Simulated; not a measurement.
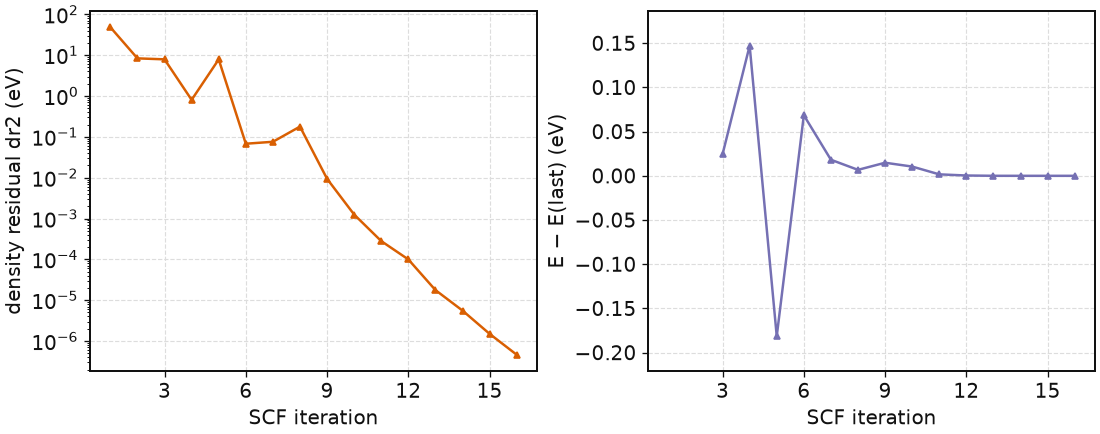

The plot shows the SCF iterations of a calculation: density residual dr2, Harris–Foulkes energy less its last value. The first two energies lie far off the scale and aren't drawn.

CeB₂Rh₃ (6 atoms in the cell), run with an electronic-structure code.

```
crystal:
  lattice:
    - [5.476980821574, 0.0, 0.0]
    - [-2.738490410787, 4.743204527523, 0.0]
    - [0.0, 0.0, 3.108352584]
  atoms:
    - { symbol: Ce, position: [0.0, 0.0, 0.0], spin: 1.0, spin_axis: [0.0, 0.0, 1.0] }
    - { symbol: B, position: [0.3333333333333, 0.6666666666667, 0.0] }
    - { symbol: B, position: [0.6666666666667, 0.3333333333333, 0.0] }
    - { symbol: Rh, position: [0.5, 0.0, 0.5] }
    - { symbol: Rh, position: [0.5, 0.5, 0.5] }
    - { symbol: Rh, position: [0.0, 0.5, 0.5] }
  symmetry: { detect: false }
basis:
  ecutwfc: 420
  ecutrho_ratio: 4
kpoints:
  mp_grid: { grid: [6, 6, 10] }
hamiltonian:
  xc: pbe
scf:
  occupations: { method: gaussian, width: 0.05 }
output:
  forces: true
  stress: true
magnetization:
  noncollinear: true
  spin_orbit: true
```

Command:
```bash
dft run input.yaml --threads 4 --pin off --max-ram 7168MiB --backend cpu --events-out ev --progress --plain --runs-dir out
```

> Was self-consistency reached?

It did not finish: the time limit cut it off after 16 iterations. The residual is still falling at the last step (down to 5 × 10⁻⁷). The program keeps the magnetisation out of the quasi-Newton mixer until iteration 7 and then restarts the mixer with it. From the first spectrum the program read the system as a metal and chose the Kerker preconditioner.

> What is the residual at the start and at the end?

It starts near 50 and ends near 5 × 10⁻⁷ eV.

Cost: the run behind this (6 atoms in its input) was stopped at its time limit after 2.9 min of wall time on 4 threads of Intel Xeon 6975P-C (Granite Rapids), with a peak memory of 3.7 GiB. The host was shared, and the program was a development build.
